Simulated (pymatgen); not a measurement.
# ScBiO₃ with part of its Sc replaced by Cr

ScBiO₃ (space group R3̄, No. 148), a = 5.706 Å and c = 15.098 Å (computed by DFT). Kinematic patterns for neutrons of 1.5402 Å, with 40 % of the Sc atoms replaced at random by Cr. Each pattern is scaled to its strongest line.

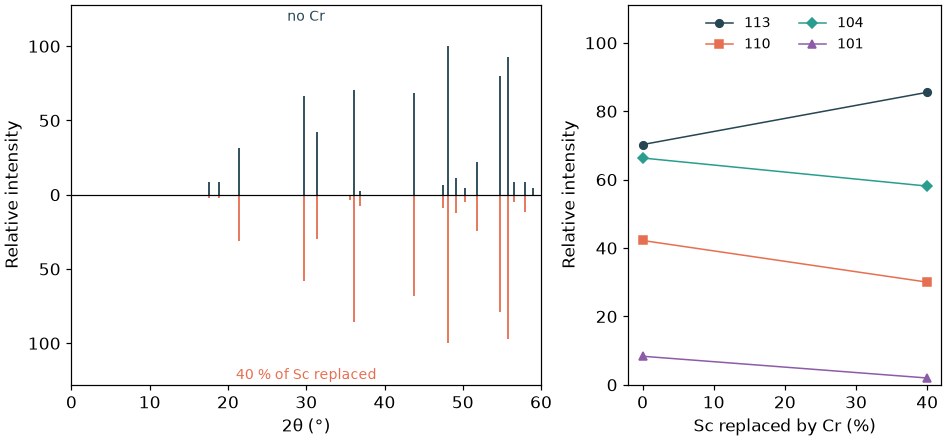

(113) at 36.16° changes most, from 70 % of the strongest line to 86 %. For neutrons Sc has a scattering length of 12.3 fm and Cr one of 3.6 fm, so the site's average goes to 8.8 fm. The cell was kept fixed, so the lines stay where they are; in a real solid solution the lattice constants would change too and shift them. The structure is taken as given: this run doesn't tell whether it is the form that the compound takes at room conditions.

Wall times of the underlying runs (pymatgen, neutron powder pattern, ScBiO3): 2 runs, 1.5 s each, on 1 thread of Arm Neoverse V1, shared host.
